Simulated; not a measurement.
# Charge state −1 of N_Cl in KCl (Fm-3m)

Aim: the structure, spin and electronic states of N_Cl in KCl (Fm-3m) with charge −1. The model is a cell of 54 host atoms with 1 Cl taken out and 1 N put in.

Main program and level: unnamed code; plane-wave PAW DFT, PBEsol; relaxation and single points of a defect supercell at fixed charge in a uniform background.

**1. Starting point**

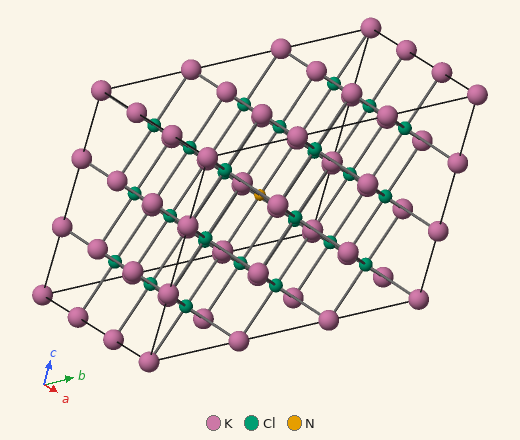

The cell as given, slightly off an axis (potassium pink, chlorine teal, nitrogen orange). Bonds to atoms that aren't drawn are left out. Some periodic images of atoms are drawn too.

The cell holds 54 atoms: 27 K, 26 Cl and 1 N. Cell: a = 13.243 Å, b = 13.243 Å, c = 13.243 Å, α = 60.0°, β = 60.0°, γ = 60.0°. It derives from KCl (space group Fm-3m). Nearest the centre at fractional (0.500, 0.500, 0.500): N28 at 0.00 Å, K51 at 3.12 Å, K47 at 3.12 Å, K35 at 3.12 Å, K45 at 3.12 Å, K29 at 3.12 Å, K33 at 3.12 Å, Cl16 at 4.41 Å. The cell carries charge −1.

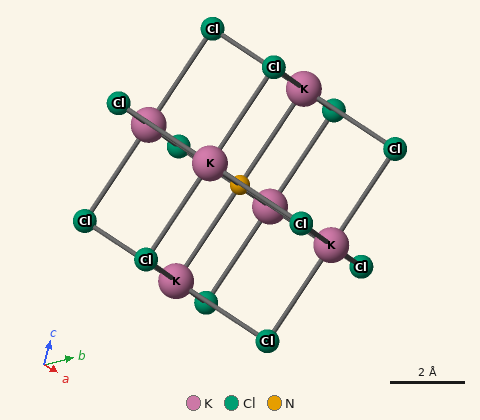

The atoms within 5 Å of the centre.

Structure file:

```xyz
54
Lattice="0.0000 9.3644 9.3644 9.3644 0.0000 9.3644 9.3644 9.3644 0.0000" Properties=species:S:1:pos:R:3 pbc="T T T"
K     0.0000    0.0000    0.0000
Cl    3.1215    3.1215    3.1215
K     3.1215    3.1215    0.0000
Cl    6.2430    6.2430    3.1215
K     6.2430    6.2430    0.0000
Cl    9.3644    9.3644    3.1215
K     3.1215    0.0000    3.1215
Cl    6.2430    3.1215    6.2430
K     6.2430    3.1215    3.1215
Cl    9.3644    6.2430    6.2430
K     9.3644    6.2430    3.1215
Cl   12.4859    9.3644    6.2430
K     6.2430    0.0000    6.2430
Cl    9.3644    3.1215    9.3644
K     9.3644    3.1215    6.2430
Cl   12.4859    6.2430    9.3644
K    12.4859    6.2430    6.2430
Cl   15.6074    9.3644    9.3644
K     0.0000    3.1215    3.1215
Cl    3.1215    6.2430    6.2430
K     3.1215    6.2430    3.1215
Cl    6.2430    9.3644    6.2430
K     6.2430    9.3644    3.1215
Cl    9.3644   12.4859    6.2430
K     3.1215    3.1215    6.2430
Cl    6.2430    6.2430    9.3644
K     6.2430    6.2430    6.2430
N     9.3644    9.3644    9.3644
K     9.3644    9.3644    6.2430
Cl   12.4859   12.4859    9.3644
K     6.2430    3.1215    9.3644
Cl    9.3644    6.2430   12.4859
K     9.3644    6.2430    9.3644
Cl   12.4859    9.3644   12.4859
K    12.4859    9.3644    9.3644
Cl   15.6074   12.4859   12.4859
K     0.0000    6.2430    6.2430
Cl    3.1215    9.3644    9.3644
K     3.1215    9.3644    6.2430
Cl    6.2430   12.4859    9.3644
K     6.2430   12.4859    6.2430
Cl    9.3644   15.6074    9.3644
K     3.1215    6.2430    9.3644
Cl    6.2430    9.3644   12.4859
K     6.2430    9.3644    9.3644
Cl    9.3644   12.4859   12.4859
K     9.3644   12.4859    9.3644
Cl   12.4859   15.6074   12.4859
K     6.2430    6.2430   12.4859
Cl    9.3644    9.3644   15.6074
K     9.3644    9.3644   12.4859
Cl   12.4859   12.4859   15.6074
K    12.4859   12.4859   12.4859
Cl   15.6074   15.6074   15.6074
```

Known beforehand: the electronic dielectric constant, 2.38, and the static one, 5.25, from a response run on this crystal (DFPT, PBEsol) at that run's own cell.

The cell's shortest repeat is 13.2 Å.

The total moment is held at 1 μB.

**2. Geometry, PBEsol**

Random displacements of about 0.05 Å break the site symmetry at the start, so that the relaxation can reach a distorted minimum if there is one. Forces are taken at one point at (¼, ¼, ¼). The cell holds 1 electron more than the neutral one, with a uniform background that keeps it neutral on the whole. The electron count is odd, so at least one spin is unpaired; this run locks the moment at 1 μB.

Input file qm1_M1.relax/input.yaml:

```yaml
crystal:
  lattice:
    - [0.0, 3.12148172, 3.12148172]
    - [3.12148172, 0.0, 3.12148172]
    - [3.12148172, 3.12148172, 0.0]
  atoms:
    - { symbol: K, position: [0.0, 0.0, 0.0] }
    - { symbol: Cl, position: [0.5, 0.5, 0.5] }
  supercell: [3, 3, 3]
  defects: [{ substitution: { at: 27, symbol: "N" } }]
total_charge: -1
basis:
  ecutwfc: 420
  xc_grid: 2
hamiltonian:
  xc: pbesol
kpoints:
  mp_grid: { grid: [1, 1, 1], shift: [0.25, 0.25, 0.25] }
magnetization:
  spin_polarized: true
  initial_magnetization: 1
  spin_locking: { lock_magnetization: hard }
scf:
  occupations: { method: fixed }
  max_iter: 100
output:
  forces: true
  charged_corrections: { epsilon: 2.38, static_epsilon: 5.25 }
relax:
  f_tol: 0.02
  max_steps: 80
  random_displacement: { amplitude: 0.05, seed: 7463 }
checkpoint:
  write: "../qm1_M1.relax.run"
  compress: false
  write_wavefunctions: true
  write_every: 100000
```

Started as:

```
dft run input.yaml --threads 4 --pin off --max-ram 14131MiB --backend cpu --events-out ev --progress --plain --runs-dir out
```

Numbers of over 12 decimals in the logs are rounded to 6 here.

What it wrote:

```text
[... repeated set-up lines and file paths are left out, and long positions are rounded to six places ...]
Engine: dft, aarch64-unknown-linux-gnu
Pseudopotentials: kind: paw
Pseudopotential: K, paw, valence charge 9, recommended cutoff 420 eV (normal), K.paw
Pseudopotential: Cl, paw, valence charge 7, recommended cutoff 420 eV (normal), Cl.paw
Pseudopotential: N, paw, valence charge 5, recommended cutoff 420 eV (normal), N.paw
Functional definition: PBEsol
  exchange = pbesol_x
  correlation = pbesol_c
Crystal: 54 atoms, lattice volume = 1642.389 Å³
Basis set: ecut = 420 eV, 32143 PW (Γ), exchange–correlation on 180×180×180 points (8 copies of the dense FFT grid, shifted against one another)
Bands: 270, of which v1, the nominal top of the filled ones, is band 216 counted from 1 (215 counted from 0)
Symmetry: 1 space group operations
k-points: 1
Non-local potential: K, projectors of the file, l = 0: 3, l = 1: 2, l = 2: 2
Non-local potential: Cl, projectors of the file, l = 0: 2, l = 1: 2, l = 2: 2
Non-local potential: N, projectors of the file, l = 0: 2, l = 1: 2, l = 2: 1
PAW form: soft (Blöchl's): semilocal exchange-correlation on the pseudo side does not see the compensation charge
PAW frozen core: K, regenerated for the run's functional, and the local potential with it (the file was generated under x = pbe(κ = 0.804, μ = 0.219515), c = pbe(β = 0.066725))
PAW frozen core: Cl, regenerated for the run's functional, and the local potential with it (the file was generated under x = pbe(κ = 0.804, μ = 0.219515), c = pbe(β = 0.066725))
PAW frozen core: N, regenerated for the run's functional, and the local potential with it (the file was generated under x = pbe(κ = 0.804, μ = 0.219515), c = pbe(β = 0.066725))
PAW one-centre angular grid: K, 110 points (default); XC on 64 Gauss nodes
PAW one-centre angular grid: Cl, 110 points (default); XC on 64 Gauss nodes
PAW one-centre angular grid: N, 110 points (default); XC on 64 Gauss nodes
Initial density: superposition of atomic densities (chi_scale 0.1, normalization cell, long waves kept (reshape's long-wave potential 0.07 eV rms))
Starting moments: Σ|m| = 1 μB on 54 of 54 sites
Initial wavefunctions: pseudopotential atomic-orbital guess
Functional: x = pbesol(κ = 0.804, μ = 0.123457), c = pbesol(β = 0.046)
SCF iter   1: F=—  HF=-69009.333259 eV  |F-HF|=—  |Δ(HF+E_count)|=         —  Δρ=2.48e-2 (↑2.43e-2 ↓2.48e-2)  dr2=6.45e1  dr2_m=5.31e-1  M=1.000 μB ∫|m|=1.052 μB  β_m=0.30  ethr=3.10e-3  ⟨swp⟩=4.0  Hψ=1540  notcnv=0  defer=104
preconditioner: auto → Resta (q_TF=auto, 2.183 Å⁻¹)  ε∞=2.5  [insulator: Δε(μ)=0.028 eV  Ē_g=14.327 eV  n_scr=282 (ndim 8)  ℏωp=17.8 eV  f_vac=0.000  ε∞_Penn≈2.5]
spin=Collinear: Resta preconditioning applied to the charge; magnetization (m = ρ↑ − ρ↓) channel mixes plain (no charge-response kernel on spin).
SCF iter   2: F=—  HF=-68992.561281 eV  |F-HF|=—  |Δ(HF+E_count)|=    1.68e1  Δρ=1.39e-2 (↑1.24e-2 ↓1.39e-2)  dr2=1.94e1  dr2_m=2.58e-1  M=1.000 μB ∫|m|=1.059 μB  β_m=0.47  ethr=3.10e-3  ⟨swp⟩=3.0  Hψ=867  notcnv=0  defer=104
SCF iter   3: F=—  HF=-68985.274058 eV  |F-HF|=—  |Δ(HF+E_count)|=    7.29e0  Δρ=4.54e-3 (↑4.54e-3 ↓3.84e-3)  dr2=1.79e0  dr2_m=6.48e-2  M=1.000 μB ∫|m|=1.088 μB  β_m=0.56  ethr=3.10e-3  ⟨swp⟩=2.5  Hψ=912  notcnv=0  defer=102
SCF iter   4: F=—  HF=-68985.322373 eV  |F-HF|=—  |Δ(HF+E_count)|=   4.83e-2  Δρ=1.07e-2 (↑3.77e-3 ↓1.07e-2)  dr2=6.58e0  dr2_m=2.12e-1  M=1.000 μB ∫|m|=2.391 μB  β_m=0.44  ethr=4.15e-4  ⟨swp⟩=4.5  Hψ=751  notcnv=0  defer=105  recentre
SCF iter   5: F=—  HF=-68985.196259 eV  |F-HF|=—  |Δ(HF+E_count)|=   1.26e-1  Δρ=2.80e-3 (↑2.77e-3 ↓2.80e-3)  dr2=9.22e-1  dr2_m=7.94e-3  M=1.000 μB ∫|m|=1.167 μB  β_m=0.48  ethr=4.15e-4  ⟨swp⟩=3.0  Hψ=747  notcnv=0  defer=105
SCF iter   6: F=—  HF=-68985.149764 eV  |F-HF|=—  |Δ(HF+E_count)|=   4.65e-2  Δρ=1.67e-3 (↑6.68e-4 ↓1.67e-3)  dr2=2.27e-1  dr2_m=4.72e-3  M=1.000 μB ∫|m|=1.246 μB  β_m=0.74  ethr=2.14e-4  ⟨swp⟩=2.5  Hψ=744  notcnv=0  defer=105
SCF iter   7: F=—  HF=-68985.138178 eV  |F-HF|=—  |Δ(HF+E_count)|=   1.16e-2  Δρ=5.69e-4 (↑3.68e-4 ↓5.69e-4)  dr2=3.17e-2  dr2_m=5.00e-4  M=1.000 μB ∫|m|=1.320 μB  β_m=0.79  ethr=5.26e-5  ⟨swp⟩=3.0  Hψ=611  notcnv=0  defer=105
SCF iter   8: F=—  HF=-68985.137748 eV  |F-HF|=—  |Δ(HF+E_count)|=   4.30e-4  Δρ=2.53e-4 (↑9.58e-5 ↓2.53e-4)  dr2=7.85e-4  dr2_m=3.77e-4  M=1.000 μB ∫|m|=1.389 μB  β_m=0.89  ethr=7.36e-6  ⟨swp⟩=2.5  Hψ=747  notcnv=0  defer=105
SCF iter   9: F=—  HF=-68985.136477 eV  |F-HF|=—  |Δ(HF+E_count)|=   1.27e-3  Δρ=4.70e-4 (↑6.41e-5 ↓4.70e-4)  dr2=9.47e-3  dr2_m=7.53e-4  M=1.000 μB ∫|m|=1.447 μB  β_m=0.89  ethr=1.82e-7  ⟨swp⟩=4.0  Hψ=838  notcnv=0  defer=105
SCF iter  10: F=—  HF=-68985.136534 eV  |F-HF|=—  |Δ(HF+E_count)|=   5.69e-5  Δρ=1.94e-4 (↑8.82e-5 ↓1.94e-4)  dr2=1.64e-3  dr2_m=1.33e-4  M=1.000 μB ∫|m|=1.438 μB  β_m=0.95  ethr=1.82e-7  ⟨swp⟩=3.5  Hψ=839  notcnv=0  defer=105
SCF iter  11: F=—  HF=-68985.137021 eV  |F-HF|=—  |Δ(HF+E_count)|=   4.87e-4  Δρ=1.94e-4 (↑4.39e-5 ↓1.94e-4)  dr2=9.64e-4  dr2_m=1.92e-4  M=1.000 μB ∫|m|=1.412 μB  β_m=0.97  ethr=1.82e-7  ⟨swp⟩=3.5  Hψ=839  notcnv=0  defer=105
SCF iter  12: F=—  HF=-68985.137832 eV  |F-HF|=—  |Δ(HF+E_count)|=   8.11e-4  Δρ=3.60e-4 (↑1.54e-4 ↓3.60e-4)  dr2=7.37e-3  dr2_m=2.60e-4  M=1.000 μB ∫|m|=1.449 μB  β_m=0.70  ethr=1.82e-7  ⟨swp⟩=3.5  Hψ=840  notcnv=0  defer=105  recentre
SCF iter  13: F=—  HF=-68985.137272 eV  |F-HF|=—  |Δ(HF+E_count)|=   5.60e-4  Δρ=5.07e-5 (↑1.23e-5 ↓5.07e-5)  dr2=5.80e-5  dr2_m=1.01e-5  M=1.000 μB ∫|m|=1.413 μB  β_m=0.72  ethr=1.82e-7  ⟨swp⟩=3.0  Hψ=763  notcnv=0  defer=105
SCF iter  14: F=—  HF=-68985.137314 eV  |F-HF|=—  |Δ(HF+E_count)|=   4.17e-5  Δρ=3.75e-5 (↑1.58e-5 ↓3.75e-5)  dr2=3.58e-5  dr2_m=6.38e-6  M=1.000 μB ∫|m|=1.415 μB  β_m=0.86  ethr=1.35e-8  ⟨swp⟩=3.5  Hψ=918  notcnv=0  defer=105
SCF iter  15: F=—  HF=-68985.137328 eV  |F-HF|=—  |Δ(HF+E_count)|=   1.45e-5  Δρ=1.45e-5 (↑5.42e-6 ↓1.45e-5)  dr2=3.75e-6  dr2_m=8.55e-7  M=1.000 μB ∫|m|=1.413 μB  β_m=0.85  ethr=2.32e-9  ⟨swp⟩=3.5  Hψ=1670  notcnv=0
SCF iter  16: F=-68985.137330 eV  HF=-68985.137330 eV  |F-HF|=1.81e-7  |Δ(HF+E_count)|=   1.67e-6  Δρ=5.67e-6 (↑1.34e-6 ↓5.67e-6)  dr2=5.72e-7  dr2_m=1.56e-7  M=1.000 μB ∫|m|=1.413 μB  ethr=8.71e-10  ⟨swp⟩=5.0  Hψ=1185  notcnv=0
SCF 1 converged in 16 iterations: F = -68985.137330 eV  dr2 = 5.72e-7
  greatest PAW one-centre occupation: 0.987 electrons in one spin orbital (limit 2), on the K atom at site 50 (counted from 0), in its partial waves of l = 0
[...]
relax step   6: F+E_penalty+E_count = -68986.21333838 eV  Δ(F+E_penalty+E_count) = -7.155e-3 eV  max|allowed force component| = 9.347e-2 eV/Å  Δτ_max = 0.0610 Å  (23 SCF iters, dr2 threshold 4.29e-7 eV, accepted)
relax step   7: F+E_penalty+E_count = -68986.18355164 eV  Δ(F+E_penalty+E_count) = +2.979e-2 eV  max|allowed force component| = 1.594e-1 eV/Å  Δτ_max = 0.1997 Å  (9 SCF iters, dr2 threshold 8.74e-6 eV, rejected (line search))
relax step   8: F+E_penalty+E_count = -68986.23225147 eV  Δ(F+E_penalty+E_count) = -1.891e-2 eV  max|allowed force component| = 3.506e-2 eV/Å  Δτ_max = 0.0955 Å  (11 SCF iters, accepted)
relax step   9: F+E_penalty+E_count = -68986.23433118 eV  Δ(F+E_penalty+E_count) = -2.080e-3 eV  max|allowed force component| = 2.714e-2 eV/Å  Δτ_max = 0.0194 Å  (9 SCF iters, accepted)
SCF iter   1: F=—  HF=-68986.238016 eV  |F-HF|=—  |Δ(HF+E_count)|=         —  Δρ=1.89e-4 (↑1.10e-4 ↓1.89e-4)  dr2=1.08e-3  dr2_m=1.29e-4  M=1.000 μB ∫|m|=1.110 μB  β_m=0.30  ethr=1.94e-6  ⟨swp⟩=5.0  Hψ=1073  notcnv=0  defer=105
SCF iter   2: F=—  HF=-68986.237884 eV  |F-HF|=—  |Δ(HF+E_count)|=   1.32e-4  Δρ=1.24e-4 (↑6.36e-5 ↓1.24e-4)  dr2=3.32e-4  dr2_m=6.54e-5  M=1.000 μB ∫|m|=1.109 μB  β_m=0.49  ethr=2.51e-7  ⟨swp⟩=2.0  Hψ=775  notcnv=0  defer=105
SCF iter   3: F=—  HF=-68986.237894 eV  |F-HF|=—  |Δ(HF+E_count)|=   9.69e-6  Δρ=3.83e-5 (↑2.48e-5 ↓3.83e-5)  dr2=3.53e-5  dr2_m=6.97e-6  M=1.000 μB ∫|m|=1.109 μB  β_m=0.49  ethr=7.70e-8  ⟨swp⟩=2.0  Hψ=770  notcnv=0  defer=98
SCF iter   4: F=—  HF=-68986.234926 eV  |F-HF|=—  |Δ(HF+E_count)|=   2.97e-3  Δρ=2.01e-5 (↑9.98e-6 ↓2.01e-5)  dr2=5.98e-6  dr2_m=1.96e-6  M=1.000 μB ∫|m|=1.109 μB  β_m=0.66  ethr=8.19e-9  ⟨swp⟩=3.0  Hψ=664  notcnv=0  defer=98
SCF iter   5: F=—  HF=-68986.234929 eV  |F-HF|=—  |Δ(HF+E_count)|=   3.77e-6  Δρ=9.16e-6 (↑2.40e-6 ↓9.16e-6)  dr2=8.94e-7  dr2_m=4.33e-7  M=1.000 μB ∫|m|=1.109 μB  β_m=0.83  ethr=1.39e-9  ⟨swp⟩=2.5  Hψ=831  notcnv=0  defer=98
SCF iter   6: F=—  HF=-68986.234930 eV  |F-HF|=—  |Δ(HF+E_count)|=   9.15e-7  Δρ=6.23e-6 (↑1.38e-6 ↓6.23e-6)  dr2=3.70e-7  dr2_m=1.91e-7  M=1.000 μB ∫|m|=1.109 μB  β_m=0.91  ethr=2.07e-10  ⟨swp⟩=3.5  Hψ=914  notcnv=0  defer=98
SCF iter   7: F=—  HF=-68986.234931 eV  |F-HF|=—  |Δ(HF+E_count)|=   5.56e-7  Δρ=2.89e-6 (↑9.01e-7 ↓2.89e-6)  dr2=1.00e-7  dr2_m=4.09e-8  M=1.000 μB ∫|m|=1.109 μB  β_m=0.96  ethr=8.58e-11  ⟨swp⟩=3.0  Hψ=914  notcnv=0  defer=98
SCF iter   8: F=-68986.234931 eV  HF=-68986.234931 eV  |F-HF|=5.09e-10  |Δ(HF+E_count)|=   1.43e-7  Δρ=6.23e-7 (↑3.96e-7 ↓6.23e-7)  dr2=1.39e-8  dr2_m=1.26e-9  M=1.000 μB ∫|m|=1.109 μB  ethr=2.32e-11  ⟨swp⟩=4.0  Hψ=1487  notcnv=0
SCF 10 converged in 8 iterations: F = -68986.234931 eV  dr2 = 1.39e-8
relax step  10: F+E_penalty+E_count = -68986.23493100 eV  Δ(F+E_penalty+E_count) = -5.998e-4 eV  max|allowed force component| = 1.281e-2 eV/Å  Δτ_max = 0.0118 Å  (8 SCF iters, accepted)
NSCF: frozen V_eff on 1 k-points
the band table was solved once a step of the walk had ended and its energy, with any forces and stress, was formed, with the checks that follow a solve (2624 applications of the Hamiltonian). They found nothing against the state; [...]
SCF converged after 8 iterations
Stability checked in part: among states of this total moment the steps that led to this state did not find it unstable. No probe was made; neither looks for a lower state of another moment (fixed_total_moment; see scf.lower_state_search)
Magnetization: 1.0000 μB (216.0000 up, 215.0000 down)
Absolute magnetization: 1.1106 μB (∫|ρ↑−ρ↓|, with the PAW one-centre terms)
Spin contamination: 0.0074 ħ² per cell (⟨S²⟩ above its minimum at these occupations)
Per-site moments (μB) at R_I (Å): [(-1.6421350728088788e-5, 1.288802), (-3.3859390184329024e-6, 1.289558), (4.106957519577659e-7, 1.280925), [... 51 left out ...]
Free energy (F): -68986.234931 eV
Harris-Foulkes:  -68986.234931 eV  (|F-HF|=5.09e-10)
Internal energy: -68986.234931 eV  (E = F + TS)
E sigma→0 (E₀):  -68986.234931 eV
Fermi energy:    4.733102 (↑ 4.243855, ↓ 4.733102) eV
--- Per-component energies (eV) ---
  E_band       = -3491.025872
  E_kinetic    = 11187.781606
  E_local      = -22401.931152  (includes V_loc(G=0)·N_el)
  E_nonlocal   = 1164.157917
  E_hartree    = 7489.002714
  E_xc         = -6438.530715
  E_vxc        = -7676.321639  (∫ρ·V_xc dr)
  E_paw        = -37378.511817  (= ΣΔE_a)
  E_vpaw       = -742.721010  (= ΣTr[D̂ρ^β])
  E_aug_tail   = 0.002424  (compensation charges beyond the density's cutoff)
  E_ewald      = -22613.186142
  E_core_change = 4.980233  (= ΣΔE_core)
  E_smearing   = -0.000000  (= −TS)
  E_closure    = 0.000000  (closes the sum)
  E_deformation_potential = -10.097834  (in the stress; not in F)
  Σ components = -68986.234931   (vs F -68986.234931, Δ=0.00e0)
--- Forces (eV/Å), atoms counted from 1 ---
  atom   1  K      0.00066980    -0.00000892    -0.00128089
  atom   2  Cl    -0.00151237    -0.00022747     0.00029739
  [... 9 atoms left out ...]
  atom  12  Cl     0.00335224    -0.00030062    -0.00063624
  [... 15 atoms left out ...]
  atom  28  N     -0.00487623    -0.00115151    -0.00250767
  atom  29  K      0.00239004     0.00130294     0.00139544
  atom  30  Cl     0.00251020     0.00069260     0.00033815
  [... 1 atom left out ...]
  atom  32  Cl    -0.00103561    -0.00042442    -0.00038919
  atom  33  K      0.00304914     0.00287755     0.00231689
  [... 1 atom left out ...]
  atom  35  K     -0.00349607    -0.00140358    -0.00097513
  [... 9 atoms left out ...]
  atom  45  K      0.00917546     0.00224682     0.00038547
  [... 1 atom left out ...]
  atom  47  K     -0.00122375    -0.00044192    -0.00250672
  [... 3 atoms left out ...]
  atom  51  K     -0.00017971    -0.00022059    -0.00525329
  [... 3 atoms left out ...]
  max |Σ_I F_I| component: 7.51e-5 eV/Å
--- Charged-cell corrections in eV (Makov–Payne, q = -1.000 e, ε = 5.250) ---
  F (periodic)     = -68986.234931  (uncorrected; the corrections below are reported, never added to it)
  E_corr1          = +0.335720  (monopole, q²α_M/2εL)
  F Makov-Payne    = -68985.899211  (F + E_corr1; no measured alignment; for a localised charge, not one spread in a band: unchecked)
  no potential alignment in this run, which stands beside a crystal: run the host's input off dft write-host-input, and read the two finished runs by dft place-levels (neither reads a slab, a wire or a sheet, whose cell leaves a vacuum)
--- Band table (eV) ---
  k-point 0 ↑: bands = ["-26.2204", "-26.2197", "-26.2168", "-26.2163", [... 262 left out ...] "9.3309", "9.3412", "9.3556", "9.6502"]
  k-point 0 ↓: bands = ["-26.2204", "-26.2197", "-26.2169", "-26.2163", [... 262 left out ...] "9.3436", "9.3506", "9.3720", "9.6569"]
--- Relaxed structure (10 steps of the walk, 9 accepted, 0 SCFs on fresh bases) ---
  F+E_penalty+E_count = -68986.23493100 eV   max|allowed force component| = 1.281e-2 eV/Å
  atoms:
    - { symbol: K, position: [-0.000445, 0.000474, 0.000310] }
    - { symbol: Cl, position: [0.166537, 0.167756, 0.167369] }
    [... 9 atoms left out ...]
    - { symbol: Cl, position: [0.165007, 0.500296, 0.834930] }
    [... 15 atoms left out ...]
    - { symbol: N, position: [0.499919, 0.500617, 0.499816] }
    - { symbol: K, position: [0.347897, 0.348276, 0.651905] }
    - { symbol: Cl, position: [0.499814, 0.500454, 0.835143] }
    [... 1 atom left out ...]
    - { symbol: Cl, position: [0.499735, 0.837922, 0.162735] }
    - { symbol: K, position: [0.347768, 0.652568, 0.347648] }
    [... 1 atom left out ...]
    - { symbol: K, position: [0.361204, 0.639325, 0.638735] }
    [... 9 atoms left out ...]
    - { symbol: K, position: [0.638707, 0.361541, 0.360771] }
    [... 1 atom left out ...]
    - { symbol: K, position: [0.651796, 0.348605, 0.652084] }
    [... 3 atoms left out ...]
    - { symbol: K, position: [0.651981, 0.652944, 0.347714] }
    [... 3 atoms left out ...]
```

Run time: 11 min. Hardware: 4 threads of Arm Neoverse V1, shared host; peak memory 4.5 GiB.

[end of part 1 of 2]

[Logs are printed without paths, hosts, clocks, repeated set-up lines and the standing remarks that a program may print on its own settings, such as how far it seeks lower states.]

[Hosts, paths, dates, database ids (printed as entryN), source tags and the programs' standing remarks are cut or masked in the printed files.]

[A defect's name tells the site on which it was built; relaxed atoms can leave that site.]

[For some hosts the program warned that the k-mesh of the response run may be too coarse for force constants and the static dielectric constant; such warnings are not shown here.]
